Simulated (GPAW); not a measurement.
# CsI with and without local fields

CsI in the cubic space group Pm3̄m, with a = 4.567 Å. The run used PBE in GPAW, with local fields in the random-phase approximation (RPA), on a mesh of 8 × 8 × 8 k-points, with Lorentzian lines of 0.30 eV full width, widened afterwards by a Gaussian of 0.41 eV to dampen the ripples of the k-mesh.

An outer field makes the electrons answer unevenly within the cell, and that unevenness acts back on them. Leaving it out gives the dashed curve.

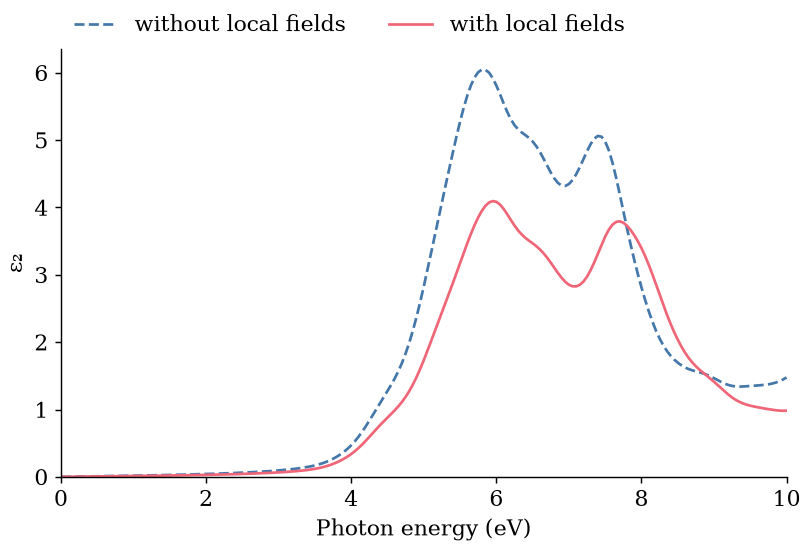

Local fields take the electrons' dielectric constant ε∞ from 3.70 to 3.05, a change of −17.5 %. Over the range shown they shrink the area under ε₂ by 25 %. The tallest peak of ε₂ stays near 6.0 eV while its height goes from 6.05 to 4.09.

Small bumps, above all near the onset, can be left over from the k-mesh. Excitons are missing, so measured absorption is stronger near its onset. Since PBE tends to underestimate gaps, a measured spectrum probably starts at higher energy, and what the run absorbs below the true gap is an error of the functional. Spin–orbit coupling, sizeable for I, isn't included.

Unless a measurement is named, the values are calculated.

Wall times in the study that this comes from, which may hold more runs than are used here (GPAW, PBE, CsI, 2 atoms, cutoff 500 eV), all on 1 thread of Arm Neoverse V2, shared host:

| run | k-mesh | local-field cutoff | wall time |
| --- | --- | --- | --- |
| SCF | 5×5×5 | – | 3.6 s |
| states at fixed density | 8×8×8 | – | 3.4 min |
| dielectric function | 8×8×8 | 60 eV | 14 s |

Each time is that of one step. Some steps read the files of earlier runs, which need not all be listed here.
